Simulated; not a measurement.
**Molecular dynamics of C$_{2}$H$_{7}$NSi (part 1 of 2)**

The run: molecular dynamics of C$_{2}$H$_{7}$NSi. Method and program: RKS PBE/def2-SVP.

The geometry comes from this level: PBE0-D4/def2-TZVP. Figures and captions count atoms from 1; the log counts them from 0 in places.

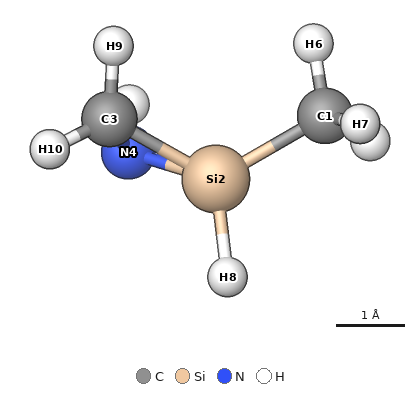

*The input geometry (ball-and-stick view, seen at a tilt; atoms are numbered from 1 in the order of the input).*

Bond lengths as drawn: C–H 1.09 Å, C–N 1.50 Å, C–Si 1.83 to 1.86 Å, H–N 1.01 Å, H–Si 1.48 Å and N–Si 1.72 Å.

### Key numbers

- outcome: finished
- mean temperature over the second half: 830 K
- trajectory: 30 steps, 30 fs
- ensemble: nve
- temperature in the input: 1500 K
- time step: 1 fs
- potential energy (last step): −11540.0325 eV
- SCF solution under orbital rotations (last step): stable
- largest force (length of the vector) (last step): 3.076 eV/Å
- dipole moment (last step): 1.99 D
- hardware: 2 threads of Arm Neoverse V2, 23 GiB of memory available, shared host
- wall time: 41 s (CPU time 78 s)
- peak memory: 0.12 GiB

So short a trajectory is not equilibrated.

### Input
```yaml
crystal:
  periodic: [false, false, false]
  atoms:
    - {symbol: C, position_ang: [-1.036107, 1.301856, 0.023313]}
    - {symbol: Si, position_ang: [0.162001, 0.063827, -0.677748]}
    - {symbol: C, position_ang: [1.268491, -0.872368, 0.436584]}
    - {symbol: N, position_ang: [0.134896, -1.596138, -0.226086]}
    - {symbol: H, position_ang: [-1.988438, 1.272064, -0.512196]}
    - {symbol: H, position_ang: [-1.226722, 1.096969, 1.078725]}
    - {symbol: H, position_ang: [-0.638000, 2.316287, -0.063775]}
    - {symbol: H, position_ang: [0.496059, 0.326955, -2.096489]}
    - {symbol: H, position_ang: [1.173228, -0.684381, 1.506536]}
    - {symbol: H, position_ang: [2.252699, -1.244971, 0.163520]}
    - {symbol: H, position_ang: [-0.532707, -2.037098, 0.388116]}
basis:
  gaussian: {orbitals: def2-SVP}
hamiltonian: {xc: {name: PBE}}
md: {timestep: 1 fs, n_steps: 30, ensemble: nve, temperature: 1500, initial_velocities: maxwell_boltzmann, seed: 596}
```

Launched with:
```bash
dft run in.yaml --threads 2 --pin off --events-out ev --progress --plain --max-ram 4352MiB
```

### Output
```
Functional definition: PBE
  name "PBE"
  cite "Perdew, Burke & Ernzerhof, Phys. Rev. Lett. 77, 3865 (1996) doi:10.1103/PhysRevLett.77.3865"
  parent pbe
  parameter kappa = 0.804
  parameter beta = 0.06672455060314922
  exchange = pbe_x(kappa = kappa, mu = beta*pi^2/3)
  correlation = pbe_c(beta = beta)
1090 factors; their error is unknown
mean field evaluation 1: about -11525.8409 eV, gradient 7.9e1 eV
mean field evaluation 2: about -11484.3855 eV, gradient 1.4e2 eV
mean field evaluation 4: about -11540.4061 eV, gradient 1.3e1 eV
mean field evaluation 8: about -11540.7820 eV, gradient 6.3e-2 eV
mean field evaluation 16: about -11540.7139 eV, gradient 8.8e-5 eV
mean field -11540.71389606 eV, -424.1134131033 hartree, gradient 6.0e-5 eV, S^2 0.000000; 0 other end points of the search recorded, 0 dependent functions left out
the calculation of the forces begins
reference -11540.71393117 eV, -424.1134143935 hartree; 20, 20 occupied and 75, 75 virtual orbitals, 1090 factors
md step     0: t =     0.00 fs  T =  1500.0 K  F+E_penalty+E_count = -11540.71389606 eV  E_kin = 1.745010 eV  conserved = -11538.96888607 eV  (29 SCF iters)
these checks for a lower state are left out or cut short: starts, cluster_reference, orbital_swaps, neighbouring_geometries, increment
1090 factors; their error is unknown
mean field -11540.59159016 eV, -424.1089184445 hartree, gradient 2.3e-5 eV, S^2 0.000000; 0 other end points of the search recorded, 0 dependent functions left out
the calculation of the forces begins
reference -11540.59162514 eV, -424.1089197301 hartree; 20, 20 occupied and 75, 75 virtual orbitals, 1090 factors
md step     1: t =     1.00 fs  T =  1415.8 K  F+E_penalty+E_count = -11540.59159016 eV  E_kin = 1.647042 eV  conserved = -11538.94454803 eV  (29 SCF iters)
[... from here on the SCF iterations and repeated set-up lines of each step are left out, up to the last step ...]
md step     2: t =     2.00 fs  T =  1018.0 K  F+E_penalty+E_count = -11540.09698599 eV  E_kin = 1.184253 eV  conserved = -11538.91273294 eV  (31 SCF iters)
md step     3: t =     3.00 fs  T =   689.4 K  F+E_penalty+E_count = -11539.69870822 eV  E_kin = 0.801990 eV  conserved = -11538.89671869 eV  (31 SCF iters)
md step     4: t =     4.00 fs  T =   649.0 K  F+E_penalty+E_count = -11539.65289778 eV  E_kin = 0.755005 eV  conserved = -11538.89789249 eV  (31 SCF iters)
md step     5: t =     5.00 fs  T =   878.3 K  F+E_penalty+E_count = -11539.93881441 eV  E_kin = 1.021816 eV  conserved = -11538.91699821 eV  (31 SCF iters)
md step     6: t =     6.00 fs  T =  1123.4 K  F+E_penalty+E_count = -11540.25587490 eV  E_kin = 1.306888 eV  conserved = -11538.94898710 eV  (31 SCF iters)
md step     7: t =     7.00 fs  T =  1036.6 K  F+E_penalty+E_count = -11540.16186522 eV  E_kin = 1.205946 eV  conserved = -11538.95591911 eV  (30 SCF iters)
md step     8: t =     8.00 fs  T =   638.3 K  F+E_penalty+E_count = -11539.65039298 eV  E_kin = 0.742519 eV  conserved = -11538.90787395 eV  (30 SCF iters)
md step     9: t =     9.00 fs  T =   452.5 K  F+E_penalty+E_count = -11539.41558027 eV  E_kin = 0.526449 eV  conserved = -11538.88913091 eV  (31 SCF iters)
md step    10: t =    10.00 fs  T =   691.1 K  F+E_penalty+E_count = -11539.73189544 eV  E_kin = 0.803941 eV  conserved = -11538.92795423 eV  (31 SCF iters)
md step    11: t =    11.00 fs  T =   937.7 K  F+E_penalty+E_count = -11540.04417927 eV  E_kin = 1.090890 eV  conserved = -11538.95328878 eV  (31 SCF iters)
md step    12: t =    12.00 fs  T =   855.0 K  F+E_penalty+E_count = -11539.93139764 eV  E_kin = 0.994630 eV  conserved = -11538.93676735 eV  (30 SCF iters)
md step    13: t =    13.00 fs  T =   568.6 K  F+E_penalty+E_count = -11539.57285356 eV  E_kin = 0.661486 eV  conserved = -11538.91136751 eV  (31 SCF iters)
md step    14: t =    14.00 fs  T =   374.8 K  F+E_penalty+E_count = -11539.33469257 eV  E_kin = 0.436049 eV  conserved = -11538.89864374 eV  (30 SCF iters)
md step    15: t =    15.00 fs  T =   438.9 K  F+E_penalty+E_count = -11539.41407742 eV  E_kin = 0.510549 eV  conserved = -11538.90352846 eV  (31 SCF iters)
md step    16: t =    16.00 fs  T =   698.7 K  F+E_penalty+E_count = -11539.73691646 eV  E_kin = 0.812788 eV  conserved = -11538.92412808 eV  (30 SCF iters)
md step    17: t =    17.00 fs  T =   920.1 K  F+E_penalty+E_count = -11540.01093477 eV  E_kin = 1.070364 eV  conserved = -11538.94057031 eV  (31 SCF iters)
md step    18: t =    18.00 fs  T =   947.0 K  F+E_penalty+E_count = -11540.03717418 eV  E_kin = 1.101681 eV  conserved = -11538.93549355 eV  (30 SCF iters)
md step    19: t =    19.00 fs  T =   821.7 K  F+E_penalty+E_count = -11539.89009714 eV  E_kin = 0.955883 eV  conserved = -11538.93421459 eV  (29 SCF iters)
md step    20: t =    20.00 fs  T =   674.1 K  F+E_penalty+E_count = -11539.68845665 eV  E_kin = 0.784255 eV  conserved = -11538.90420192 eV  (31 SCF iters)
md step    21: t =    21.00 fs  T =   765.5 K  F+E_penalty+E_count = -11539.80104394 eV  E_kin = 0.890507 eV  conserved = -11538.91053698 eV  (31 SCF iters)
md step    22: t =    22.00 fs  T =  1014.9 K  F+E_penalty+E_count = -11540.12349944 eV  E_kin = 1.180701 eV  conserved = -11538.94279880 eV  (30 SCF iters)
md step    23: t =    23.00 fs  T =  1075.7 K  F+E_penalty+E_count = -11540.19061668 eV  E_kin = 1.251445 eV  conserved = -11538.93917189 eV  (30 SCF iters)
md step    24: t =    24.00 fs  T =   922.0 K  F+E_penalty+E_count = -11539.99173524 eV  E_kin = 1.072545 eV  conserved = -11538.91919069 eV  (31 SCF iters)
md step    25: t =    25.00 fs  T =   760.0 K  F+E_penalty+E_count = -11539.79399632 eV  E_kin = 0.884081 eV  conserved = -11538.90991559 eV  (31 SCF iters)
md step    26: t =    26.00 fs  T =   707.7 K  F+E_penalty+E_count = -11539.73956989 eV  E_kin = 0.823258 eV  conserved = -11538.91631187 eV  (31 SCF iters)
md step    27: t =    27.00 fs  T =   730.1 K  F+E_penalty+E_count = -11539.76730531 eV  E_kin = 0.849336 eV  conserved = -11538.91796922 eV  (31 SCF iters)
md step    28: t =    28.00 fs  T =   843.6 K  F+E_penalty+E_count = -11539.89242249 eV  E_kin = 0.981411 eV  conserved = -11538.91101122 eV  (31 SCF iters)
md step    29: t =    29.00 fs  T =  1027.8 K  F+E_penalty+E_count = -11540.14690713 eV  E_kin = 1.195686 eV  conserved = -11538.95122129 eV  (30 SCF iters)
these checks for a lower state are left out or cut short: starts, cluster_reference, orbital_swaps, neighbouring_geometries, increment
1090 factors; their error is unknown
mean field -11540.03242396 eV, -424.0883694655 hartree, gradient 2.4e-5 eV, S^2 0.000000; 0 other end points of the search recorded, 0 dependent functions left out
the calculation of the forces begins
reference -11540.03245831 eV, -424.0883707281 hartree; 20, 20 occupied and 75, 75 virtual orbitals, 1090 factors
1090 factors; their error is unknown
mean field evaluation 256: about -11540.0983 eV, gradient 1.0e0 eV
mean field -11540.03242396 eV, -424.0883694655 hartree, gradient 2.7e-5 eV, S^2 0.000000; 1 other end points of the search recorded, 0 dependent functions left out
the calculation of the forces begins
reference -11540.03245831 eV, -424.0883707281 hartree; 20, 20 occupied and 75, 75 virtual orbitals, 1090 factors
md step    30: t =    30.00 fs  T =   926.0 K  F+E_penalty+E_count = -11540.03242396 eV  E_kin = 1.077230 eV  conserved = -11538.95519385 eV  (30 SCF iters)
```

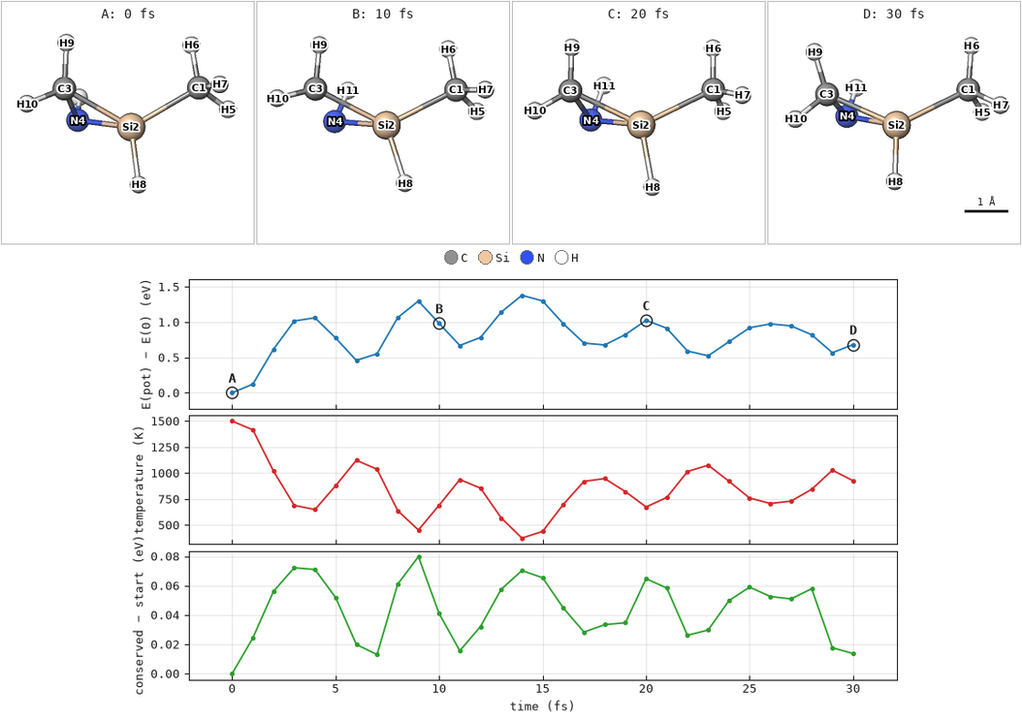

*Frames of the molecular dynamics (ball-and-stick, seen at a tilt) above the curves, on which the letters mark them.*

The trajectory kept here has 31 frames over 30 fs. The temperature starts at 1500 K, ranges from 375 to 1500 K and averages 830 K over the second half. The potential energy ends 0.681 eV above its first value. The conserved quantity stays within 0.08 eV. After an unweighted best fit of the last frame on the first, the root-mean-square displacement is 0.35 Å.

```
Total energy: -11540.03245831 eV, -424.0883707281 hartree
Atom 0 at    -1.192576     1.249818    -0.008737 Å, force     1.554496    -0.527056    -2.601792 eV/Å
Atom 1 at     0.276571     0.140876    -0.633348 Å, force    -1.449658     1.041198     0.747799 eV/Å
Atom 2 at     1.271245    -1.018330     0.327895 Å, force     0.981635     0.721602     0.842655 eV/Å
Atom 3 at     0.061282    -1.547207    -0.140967 Å, force    -1.812555    -1.409590    -1.399588 eV/Å
Atom 4 at    -2.059322     0.829614    -0.494611 Å, force    -1.006011    -0.826003    -0.149830 eV/Å
Atom 5 at    -1.372086     1.383198     1.017303 Å, force    -0.088087     0.145775     2.058913 eV/Å
Atom 6 at    -1.161668     2.200546    -0.537289 Å, force     0.387981     0.962203     0.041556 eV/Å
Atom 7 at     0.795032     0.279298    -1.990783 Å, force    -0.185576     0.334685    -0.814604 eV/Å
Atom 8 at     1.522963    -0.999021     1.351286 Å, force     0.093595     0.300491     2.141585 eV/Å
Atom 9 at     2.122846    -1.371338    -0.183846 Å, force     1.762138    -0.737046    -1.149570 eV/Å
Atom 10 at    -0.649259    -1.743850     0.559500 Å, force    -0.237958    -0.006261     0.282877 eV/Å
Dipole moment:    -0.193891     0.302746     0.204876 e Å
```

### Trajectory as extended XYZ (Å, eV, eV/Å), 19 of the 31 frames kept, from step=0 to step=30
```
11
Properties=species:S:1:pos:R:3:forces:R:3 step=0 time_fs=0.0 energy=-11540.71390 temperature=1500.0
C    -1.0361    1.3019    0.0233    0.1656  -0.1233  -0.0486
Si    0.1620    0.0638   -0.6777   -0.1743   0.7177  -0.4957
C     1.2685   -0.8724    0.4366   -0.2123  -0.2625  -0.0664
N     0.1349   -1.5961   -0.2261    0.3894  -0.4627  -0.1981
H    -1.9884    1.2721   -0.5122   -0.4832  -0.0064  -0.2644
H    -1.2267    1.0970    1.0787   -0.1114  -0.0905   0.5339
H    -0.6380    2.3163   -0.0638    0.1797   0.5256  -0.0376
H     0.4961    0.3270   -2.0965    0.0746   0.0696  -0.3106
H     1.1732   -0.6844    1.5065    0.0009   0.1474   0.6429
H     2.2527   -1.2450    0.1635    0.6503  -0.1725  -0.1441
H    -0.5327   -2.0371    0.3881   -0.4793  -0.3422   0.3885
11
Properties=species:S:1:pos:R:3:forces:R:3 step=2 time_fs=2.0 energy=-11540.09699 temperature=1018.0
C    -1.0372    1.2933    0.0070   -1.9445   1.1226   1.4175
Si    0.1694    0.0701   -0.6660    0.1060   0.8166  -1.3770
C     1.2930   -0.8749    0.4288    1.3522  -0.8898   1.6110
N     0.1126   -1.6035   -0.2406   -1.4281  -1.6190   2.5009
H    -2.0702    1.2538   -0.5734    1.6077  -0.1280   1.0566
H    -1.2209    1.0646    1.1749    0.1754   0.5776  -2.2539
H    -0.7053    2.3929   -0.1092   -0.1974  -1.2117   0.2527
H     0.4286    0.3729   -2.1392    0.0690  -0.1643   0.3876
H     1.1971   -0.6726    1.5910    0.1413  -0.2679  -1.8216
H     2.3895   -1.2906    0.2034   -2.0648   0.6638   0.2136
H    -0.6583   -2.0150    0.4806    2.1831   1.1001  -1.9873
11
Properties=species:S:1:pos:R:3:forces:R:3 step=3 time_fs=3.0 energy=-11539.69871 temperature=689.4
C    -1.0398    1.2902    0.0003   -2.3134   1.5029   1.6303
Si    0.1732    0.0736   -0.6608    0.2066   0.7200  -1.6668
C     1.3066   -0.8771    0.4265    1.4161  -0.9725   1.9160
N     0.1001   -1.6088   -0.2456   -1.4004  -1.4166   2.8434
H    -2.0918    1.2431   -0.5912    1.9535  -0.1793   1.2855
H    -1.2158    1.0555    1.1955    0.1609   0.7000  -2.6673
H    -0.7411    2.4175   -0.1290   -0.1894  -1.6515   0.3500
H     0.3958    0.3940   -2.1566    0.1069  -0.2636   0.6464
H     1.2109   -0.6698    1.6116    0.1343  -0.3425  -2.2511
H     2.4332   -1.3054    0.2261   -2.5643   0.7899   0.1443
H    -0.6939   -1.9899    0.5020    2.4892   1.1132  -2.2307
11
Properties=species:S:1:pos:R:3:forces:R:3 step=5 time_fs=5.0 energy=-11539.93881 temperature=878.3
C    -1.0505    1.2875   -0.0091   -1.9922   1.4331   1.5140
Si    0.1809    0.0814   -0.6522    0.3450   0.2609  -1.8643
C     1.3372   -0.8840    0.4266    0.5425  -0.7647   1.5439
N     0.0726   -1.6220   -0.2497   -0.1756  -0.2566   2.0989
H    -2.0791    1.2160   -0.5900    1.5320  -0.3026   1.0767
H    -1.2017    1.0578    1.1602   -0.0361   0.6667  -2.1692
H    -0.8173    2.4183   -0.1579    0.1103  -1.4732   0.3925
H     0.3338    0.4280   -2.1714    0.2516  -0.3938   0.8626
H     1.2417   -0.6741    1.5882   -0.0143  -0.2801  -1.8290
H     2.4462   -1.3124    0.2741   -2.3051   0.6030  -0.2351
H    -0.6949   -1.9099    0.4825    1.7419   0.5075  -1.3910
```
